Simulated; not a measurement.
# SiSO (model structure): what the settings do to the optical spectrum

Aim: to see which settings the spectrum of SiSO (model structure) depends on, and what each costs. The cell was made here by substitution or stacking, whether or not such a phase is known. It was built so: All C replaced by Si in the R3m structure of CSO.

Main program and level: unnamed code; DFT, PBE, plane-wave PAW, default files, scalar-relativistic, independent-particle optical response without local fields.

In doubt: masses and optical values from hybrid runs of this build are listed as unsure, which bears on optical spectra.

## 1. The starting structure

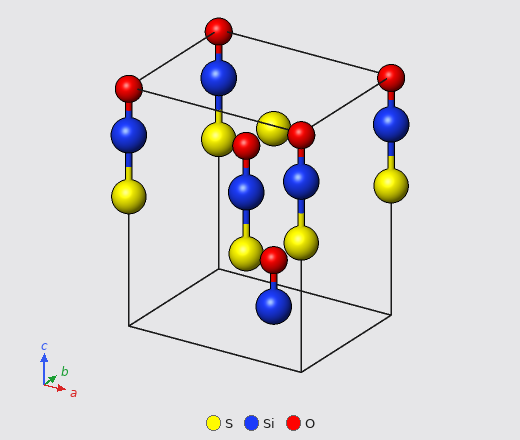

The starting structure, seen slightly off an axis (sulfur yellow, silicon blue, oxygen red). This picture shows the conventional cell, with its axes. Bonds to atoms that aren't drawn are left out. Some periodic images of atoms are drawn too.

## 2. Relaxation

Spectra hang on bond lengths, so the cell is first brought to its minimum.

This step: DFT, PBE, plane-wave PAW, default files, scalar-relativistic, relaxation.

File input.yaml:

```yaml
crystal:
  lattice:
    - [3.71407265, 2.14432084, 2.28157977]
    - [-3.71407265, 2.14432084, 2.28157977]
    - [0.0, -4.28864168, 2.28157977]
  atoms:
    - { symbol: S, position: [0.541004, 0.541004, 0.541004] }
    - { symbol: Si, position: [0.797703, 0.797703, 0.797703] }
    - { symbol: O, position: [0.991493, 0.991493, 0.991493] }
kpoints:
  mp_grid: { grid: [5, 5, 5] }
scf:
  occupations: { method: fermi_dirac, width: 0.05 }
hamiltonian:
  xc: pbe
  pseudopotentials: { kind: paw }
output:
  forces: true
  stress: true
relax:
  f_tol: 0.02
  max_steps: 50
  cell: {}
```

Run with:

```
$ dft run input.yaml --threads 2 --pin off --max-ram 5120MiB --backend cpu --events-out ev --progress --plain --runs-dir out
```

Numbers of over 12 decimals in the logs are rounded to 6 here.

Output:

```text
Engine: dft, aarch64-unknown-linux-gnu
Pseudopotentials: kind: paw
Pseudopotential: S, paw, valence charge 6, recommended cutoff 420 eV (normal), S.paw
Pseudopotential: Si, paw, valence charge 4, recommended cutoff 420 eV (normal), Si.paw
Pseudopotential: O, paw, valence charge 6, recommended cutoff 420 eV (normal), O.paw
Functional definition: PBE
  parameter kappa = 0.804
[...]
F+E_penalty+E_count = -2104.62710993 eV   max|allowed force component| = 3.571e-3 eV/Å   (the final SCF, on the basis selected at the relaxed cell)
  cell:  # Å, volume = 40.6989 Å³
    - [2.203481, 1.272180, 2.419766]
    - [-2.203481, 1.272180, 2.419766]
    - [1.291027244092423e-16, -2.544361, 2.419766]
  atoms:
    - { symbol: S, position: [0.499901, 0.499901, 0.499901] }
    - { symbol: Si, position: [0.805225, 0.805225, 0.805225] }
    - { symbol: O, position: [1.025074, 1.025074, 1.025074] }
[key lines of the parts left out:]
SCF converged after 8 iterations
Free energy (F): -2104.627110 eV
Fermi energy:    8.039759 eV
P = ⅓ Tr σ = 0.0092 GPa (0.092 kbar)
```

Wall time 32 s (2 threads of Arm Neoverse V1, shared host); peak memory 0.37 GiB.

Step by step (22 of 24):

| step | energy less that of the first step (eV) | largest force component (eV/Å) | pressure (GPa) | volume (Å³) |
| --- | --- | --- | --- | --- |
| 1 | 0.0000 | 19.4996 | 19.30 | 109.03 |
| 2 | -1.9264 | 7.0342 | 5.41 | 106.25 |
| 3 | -2.2100 | 2.5131 | 1.18 | 106.41 |
| 4 | -2.2776 | 0.4935 | -0.23 | 100.72 |
| 5 | -2.3107 | 0.4267 | -0.84 | 92.94 |
| 6 | -2.3631 | 0.9151 | -1.12 | 81.38 |
| 8 | -2.4808 | 0.8413 | -0.55 | 62.02 |
| 9 | -2.5314 | 0.2712 | -1.06 | 54.37 |
| 10 | -2.4586 | 2.2746 | 7.55 | 47.36 |
| 11 | -2.5576 | 0.0541 | -0.29 | 51.35 |
| 12 | -2.5854 | 0.5640 | -0.74 | 48.21 |
| 13 | -2.6442 | 0.8024 | 2.45 | 43.61 |
| 14 | -2.6694 | 1.1280 | 3.26 | 37.77 |
| 15 | -2.5791 | 2.0718 | -7.92 | 44.20 |
| 16 | -2.7182 | 0.3305 | 0.24 | 39.85 |
| 17 | -2.6846 | 1.3865 | 4.91 | 41.27 |
| 19 | -2.7326 | 0.0673 | 0.18 | 40.68 |
| 20 | -2.7331 | 0.0223 | 0.12 | 40.83 |
| 21 | -2.7331 | 0.0044 | -0.02 | 40.86 |
| 22* | -2.7275 | 0.0039 | -0.20 | 40.86 |
| 23 | -2.7279 | 0.0036 | 0.02 | 40.70 |
| 24* | -2.7276 | 0.0036 | 0.01 | 40.70 |

Relaxation steps marked * repeat the geometry before them on a plane-wave basis chosen anew for their cell, so energy and pressure can jump there. Other such steps can lie between the rows shown. Relaxation steps 10, 15, 17 were tried and not accepted.

The run keeps the 6 symmetry operations that it works with, so distortions that break them were not tested.

| cell as run | before | after | change |
| --- | --- | --- | --- |
| a (Å) | 4.858 | 3.511 | -27.7 % |
| b (Å) | 4.858 | 3.511 | -27.7 % |
| c (Å) | 4.858 | 3.511 | -27.7 % |
| α (°) | 99.74 | 77.74 | -22.1 % |
| β (°) | 99.74 | 77.74 | -22.1 % |
| γ (°) | 99.74 | 77.74 | -22.1 % |
| volume (Å³/atom) | 36.34 | 13.57 | -62.7 % |

The atoms that moved most (Å, as changes of fractional coordinates times the final cell):

| atom | dx | dy | dz | length |
| --- | --- | --- | --- | --- |
| S1 | 0.000 | 0.000 | -0.298 | 0.298 |
| O3 | 0.000 | 0.000 | 0.244 | 0.244 |
| Si2 | 0.000 | 0.000 | 0.055 | 0.055 |

Final coordinates:

```xyz
3
Lattice="2.2035 1.2722 2.4198 -2.2035 1.2722 2.4198 0.0000 -2.5444 2.4198" Properties=species:S:1:pos:R:3 pbc="T T T"
S     0.0000    0.0000    3.6289
Si    0.0000    0.0000    5.8454
O     0.0000    0.0000    7.4413
```

The relaxation ends with a largest force component of 0.0036 eV/Å and a pressure of 0.01 GPa.

## 3. Spectrum

The spectrum is a sum over vertical transitions between filled and empty bands at the fixed density, so many empty bands are needed.

This step: DFT, PBE, plane-wave PAW, default files, scalar-relativistic, independent-particle optical response without local fields.

File input.yaml:

```yaml
crystal:
  lattice:
    - [2.2034810369, 1.2721803698, 2.4197662314]
    - [-2.2034810369, 1.2721803698, 2.4197662314]
    - [0.0, -2.5443607396, 2.4197662314]
  atoms:
    - { symbol: S, position: [0.4999006661, 0.4999006661, 0.4999006661] }
    - { symbol: Si, position: [0.8052251299, 0.8052251299, 0.8052251299] }
    - { symbol: O, position: [1.025074204, 1.025074204, 1.025074204] }
kpoints:
  mp_grid: { grid: [7, 7, 7] }
scf:
  occupations: { method: fixed }
hamiltonian:
  xc: pbe
  pseudopotentials: { kind: paw }
output:
  optics:
    e_range: [0, 20]
    de: 0.05
    sigma: 0.1
    nscf_kmesh: { grid: [9, 9, 9] }
    bands: auto
```

Output:

```text
[...]
Crystal: 3 atoms, lattice volume = 40.699 Å³
Basis set: ecut = 420 eV, 789 PW (Γ)
Bands: 12, of which v1, the nominal top of the filled ones, is band 8 counted from 1 (7 counted from 0)
[...]
k-points: 44 of 343 (time reversal used)
[...]
SCF 1 converged in 9 iterations: F = -2104.632108 eV  dr2 = 8.08e-12
[...]
SCF converged after 9 iterations
Free energy (F): -2104.632108 eV
[...]
Fermi energy:    7.396967 eV
[...]
(head of the table of spectra)
# eps_inf(xx yy zz) = 11.595712 11.595712 9.159491
# eps_inf_bands = all
# eps_inf_summed_bands(xx yy zz) = 11.573424 11.573424 9.141809
# eps_inf_completed(xx yy zz) = 11.595712 11.595712 9.159491
# k_sum = mesh_cells
# eps2_relative_error = 0.0004
# eps_inf_relative_error = 0.0037
# f_sum_n_eff(xx yy zz) = 12.201277 12.201277 12.845997 of n_electrons = 16.000000
# f_sum_n_eff_momentum_only(xx yy zz) = 14.875587 14.875587 15.161117
# n_bands = 40
# n_bands_set_by = photon_energy
# valid_up_to_ev = 38.000798
# evaluated_top_ev = 61.250000
# all_electron_strengths = true
# band_completion = completed
# lanczos_steps = 6
# wanted_up_to_ev = 30.289935
# change_inside_cells = 0.0003 (estimated)
```

Run time: 54 s. Hardware: 2 threads; peak memory 0.7 GiB; 1.8 min of CPU time.

Numbers from this step:

```
electronic dielectric constant ε∞, mean over x, y and z (by symmetry where fewer were run)                                                          : 10.78
absorption onset, first axis (α over 10⁴ cm⁻¹, or the direct gap if that lies higher)                                                               : 1.233 eV
main peak of Im epsilon, first axis                                                                                                                 : 5.911 eV
photocurrent from vertical transitions in a film 500 nm thick on a perfect mirror (two passes), AM1.5G, no front reflection, all carriers collected : 38.11 mA/cm²
least direct gap on the mesh                                                                                                                        : 1.233 eV
bands summed                                                                                                                                        : 40
spectra valid up to                                                                                                                                 : 38.00 eV
program's estimate of the k-sum error in Im epsilon                                                                                                 : 0.04 %
electrons in the f-sum                                                                                                                              : 12.20
```

The Im ε has structure finer than the step of the table below, so its rows give means over 1 eV, whole bins alone (the curve runs from 0 to 20 eV). Peaks (eV: height): E ∥ x or y 3.2: 10.9, 4.8: 10.5, 5.9: 10.9, 7.3: 8.60; E ∥ z 4.8: 8.71, 6.2: 24.6, 9.8: 7.98.

The Im ε by photon energy; means over each step:

| photon energy (eV) | E ∥ x or y | E ∥ z |
| --- | --- | --- |
| 1 | 0.921 | 0.00602 |
| 2 | 7.51 | 1.72 |
| 3 | 9.92 | 5.31 |
| 4 | 7.70 | 6.67 |
| 5 | 8.30 | 7.79 |
| 6 | 9.84 | 20.4 |
| 7 | 7.46 | 6.56 |
| 8 | 5.12 | 4.05 |
| 9 | 3.85 | 4.16 |
| 10 | 3.60 | 6.31 |
| 11 | 2.83 | 3.08 |
| 12 | 2.45 | 2.10 |
| 13 | 1.92 | 1.52 |
| 14 | 1.40 | 1.10 |
| 15 | 1.04 | 0.844 |
| 16 | 0.840 | 0.767 |
| 17 | 0.702 | 0.647 |
| 18 | 0.654 | 0.572 |
| 19 | 0.535 | 0.626 |

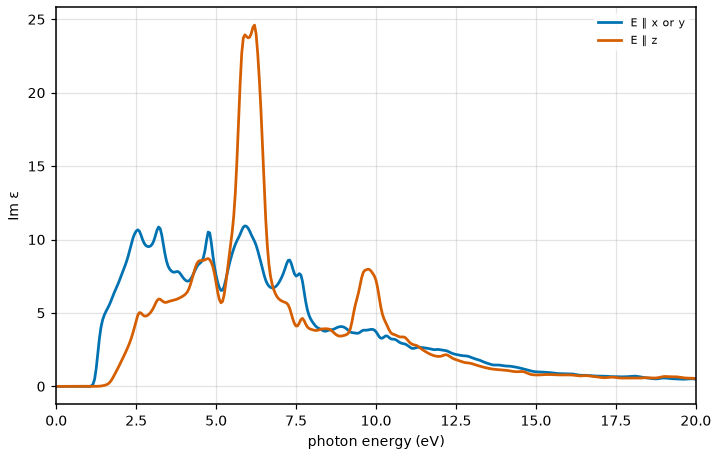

Im ε against photon energy.

## 4. Base functional on a coarse mesh, 7×7×7

To tell the functional's effect from that of the sum over k, the base functional is repeated as a sum at the points of a coarse mesh.

input.yaml, the sections that differ from step 3:

```yaml
kpoints:
  mp_grid: { grid: [5, 5, 5] }
scf:
  occupations: { method: fixed }
  n_extra_bands: 14
output:
  optics:
    e_range: [0, 15]
    de: 0.05
    sigma: 0.2
    nscf_kmesh: { grid: [7, 7, 7] }
    kdotp_interpolation: "off"
    bands: scf
# crystal, hamiltonian: as in step 3
```

Output:

```text
[...]
Crystal: 3 atoms, lattice volume = 40.699 Å³
Basis set: ecut = 420 eV, 789 PW (Γ)
Bands: 22, of which v1, the nominal top of the filled ones, is band 8 counted from 1 (7 counted from 0)
[...]
k-points: 19 of 125 (time reversal used)
[...]
SCF 1 converged in 10 iterations: F = -2104.627174 eV  dr2 = 4.94e-14
[...]
SCF converged after 10 iterations
Free energy (F): -2104.627174 eV
[...]
Fermi energy:    7.400265 eV
[...]
(head of the table of spectra)
# eps_inf(xx yy zz) = 11.954533 11.954533 9.142187
# eps_inf_bands = summed_by_request
# eps_inf_summed_bands(xx yy zz) = 11.954533 11.954533 9.142187
# k_sum = mesh_points (output.optics.kdotp_interpolation: off)
# eps_inf_relative_error = 0.0410
# f_sum_n_eff(xx yy zz) = 10.336568 10.336568 11.049700 of n_electrons = 16.000000
# f_sum_n_eff_momentum_only(xx yy zz) = 13.346369 13.346369 13.863506
# n_bands = 22
# valid_up_to_ev = 18.242682
# evaluated_top_ev = 40.900000
# all_electron_strengths = true
```

Elapsed: 3.7 s, on 2 threads; peak memory 0.27 GiB.

This step gave:

* electronic dielectric constant ε∞, mean over x, y and z (by symmetry where fewer were run): 11.02
* bands summed: 22
* spectra valid up to: 18.24 eV
* electrons in the f-sum: 10.34

The sum runs over mesh points 0.27 Å⁻¹ apart with no interpolation, so peaks are partly noise of the mesh and static values carry its error.

The runs together, line E ∥ x or y. The Im ε, E ∥ x or y by photon energy; read off at these points:

| photon energy (eV) | base run | base functional on a coarse mesh, 7×7×7 |
| --- | --- | --- |
| 0.0 | 0 | 0 |
| 1.0 | 3.4e-4 | 1.33 |
| 2.0 | 7.36 | 7.00 |
| 2.6 | 10.6 | 11.9 |
| 2.7 | 9.99 | 12.6 |
| 3.0 | 9.68 | 7.12 |
| 3.2 | 10.9 | 7.97 |
| 4.0 | 7.31 | 7.66 |
| 4.8 | 10.5 | 11.4 |
| 5.0 | 7.53 | 7.34 |
| 6.0 | 10.8 | 8.84 |
| 7.0 | 7.22 | 7.94 |
| 7.3 | 8.60 | 7.40 |
| 8.0 | 4.43 | 4.49 |
| 9.0 | 4.03 | 3.90 |
| 10.0 | 3.72 | 4.01 |
| 11.0 | 2.76 | 2.22 |
| 12.0 | 2.50 | 2.02 |
| 13.0 | 1.95 | 1.94 |
| 14.0 | 1.40 | 1.35 |
| 15.0 | 0.992 | 1.14 |
| 16.0 | 0.848 | - |
| 17.0 | 0.703 | - |
| 18.0 | 0.692 | - |
| 19.0 | 0.572 | - |
| 20.0 | 0.489 | - |

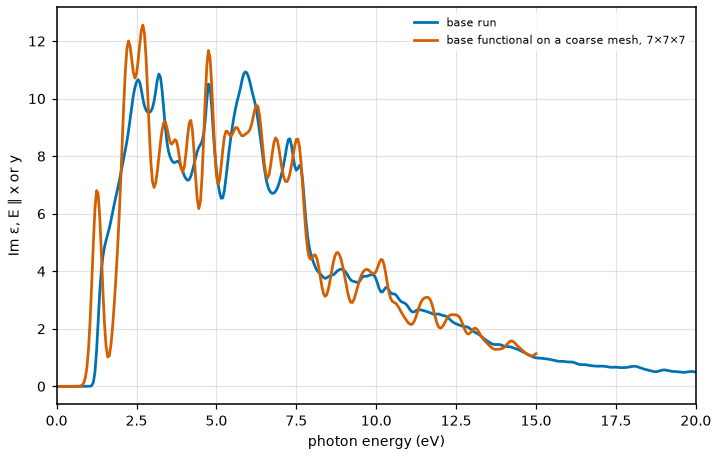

Im ε, E ∥ x or y, plotted against photon energy.

ε∞ goes from 10.8 to 11.0 and the least direct gap stays at 1.23 eV, in 6.9 % of the base run's time. The lines are 0.2 eV wide here and 0.1 eV there, which moves peaks by itself. This run lacks the estimate for the higher bands; the summed bands alone gave 10.8 in the other.

## 5. Hybrid HSE06

With a share of exact exchange the empty bands move up; the electron-hole attraction is still left out at this level.

This step: DFT, HSE06, plane-wave PAW, default files, scalar-relativistic, independent-particle optical response without local fields.

Changes to input.yaml since step 4:

```diff
@@ -15,3 +15,3 @@
 hamiltonian:
-  xc: pbe
+  xc: hse06
   pseudopotentials: { kind: paw }
@@ -23,3 +23,2 @@
     nscf_kmesh: { grid: [7, 7, 7] }
-    kdotp_interpolation: "off"
     bands: scf
```

Output:

```text
[...]
Crystal: 3 atoms, lattice volume = 40.699 Å³
Basis set: ecut = 420 eV, 789 PW (Γ)
Bands: 22, of which v1, the nominal top of the filled ones, is band 8 counted from 1 (7 counted from 0)
[...]
k-points: 19 of 125 (time reversal used)
[...]
SCF 3 converged in 7 iterations: F = -2105.184031 eV  dr2 = 7.47e-12
[...]
SCF 4 converged in 3 iterations: F = -2105.184031 eV  dr2 = 3.13e-12
[...]
Free energy (F): -2105.184031 eV
[...]
Fermi energy:    6.650623 eV
[...]
(head of the table of spectra)
# eps_inf(xx yy zz) = 7.695981 7.695981 6.782951
# eps_inf_bands = summed_by_request
# eps_inf_summed_bands(xx yy zz) = 7.695981 7.695981 6.782951
# k_sum = mesh_points (a hybrid's exchange is known at the k-points alone)
# f_sum_n_eff(xx yy zz) = 11.708144 11.708144 12.557559 of n_electrons = 16.000000
# f_sum_n_eff_momentum_only(xx yy zz) = 11.664696 11.664696 12.087053
# n_bands = 22
# valid_up_to_ev = 17.658224
# evaluated_top_ev = 44.700000
# all_electron_strengths = true
```

Run time: 16 min. Hardware: 2 threads; peak memory 0.94 GiB; 32 min of CPU time.

Read-outs, printed or worked out from the files:

- electronic dielectric constant ε∞, mean over x, y and z (by symmetry where fewer were run): 7.392
- least direct gap on the mesh: 2.236 eV
- spectra valid up to: 17.66 eV
- electrons in the f-sum: 11.71

The sum runs over mesh points 0.27 Å⁻¹ apart with no interpolation, so peaks are partly noise of the mesh and static values carry its error.

The Im ε, E ∥ x or y has structure finer than the step of the table below, so its rows give means over 0.5 eV, whole bins alone (the curve runs from 0 to 15 eV). Peaks (eV: height): yardstick 1.25: 6.80, 2.70: 12.6, 3.40: 9.19, 4.20: 9.25, 4.75: 11.7, 6.25: 9.77, 8.80: 4.65; hybrid HSE06 3.35: 9.17, 3.85: 9.18, 5.05: 7.80, 6.00: 10.1, 7.75: 8.34, 9.10: 8.14, 10.30: 4.60.

The runs together, line E ∥ x or y. Table of Im ε, E ∥ x or y by photon energy; means over each step:

| photon energy (eV) | yardstick | hybrid HSE06 |
| --- | --- | --- |
| 0.5 | 0.00117 | 0 |
| 1.0 | 2.30 | 0 |
| 1.5 | 3.20 | 4.9e-4 |
| 2.0 | 7.17 | 0.999 |
| 2.5 | 11.6 | 1.77 |
| 3.0 | 8.51 | 3.43 |
| 3.5 | 8.75 | 8.15 |
| 4.0 | 8.28 | 6.80 |
| 4.5 | 8.18 | 6.40 |
| 5.0 | 8.70 | 7.07 |
| 5.5 | 8.84 | 6.40 |
| 6.0 | 9.01 | 8.29 |
| 6.5 | 8.27 | 6.13 |
| 7.0 | 7.87 | 7.17 |
| 7.5 | 7.83 | 7.38 |
| 8.0 | 4.62 | 7.05 |
| 8.5 | 3.70 | 6.57 |
| 9.0 | 3.84 | 7.46 |
| 9.5 | 3.64 | 4.77 |
| 10.0 | 4.12 | 3.71 |
| 10.5 | 3.16 | 3.82 |
| 11.0 | 2.32 | 3.51 |
| 11.5 | 2.93 | 3.62 |
| 12.0 | 2.26 | 3.23 |
| 12.5 | 2.40 | 2.26 |
| 13.0 | 1.92 | 2.73 |
| 13.5 | 1.48 | 2.18 |
| 14.0 | 1.40 | 2.25 |
| 14.5 | 1.33 | 1.92 |

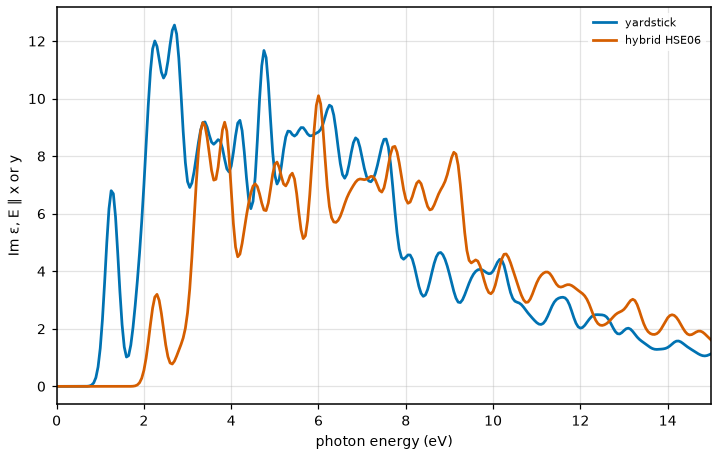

Im ε, E ∥ x or y, plotted against photon energy.

Against “base functional on a coarse mesh, 7×7×7”: ε∞ goes from 11.0 to 7.39 and the least direct gap goes from 1.23 to 2.24 eV, at 262 times that run's time.

(Part 1 of 2 ends here.)

[Logs are printed without paths, hosts, clocks, repeated set-up lines and the standing remarks that a program may print on its own settings, such as how far it seeks lower states.]

[Hosts, paths, dates, database ids (printed as entryN), source tags and the programs' standing remarks are cut or masked in the printed files.]
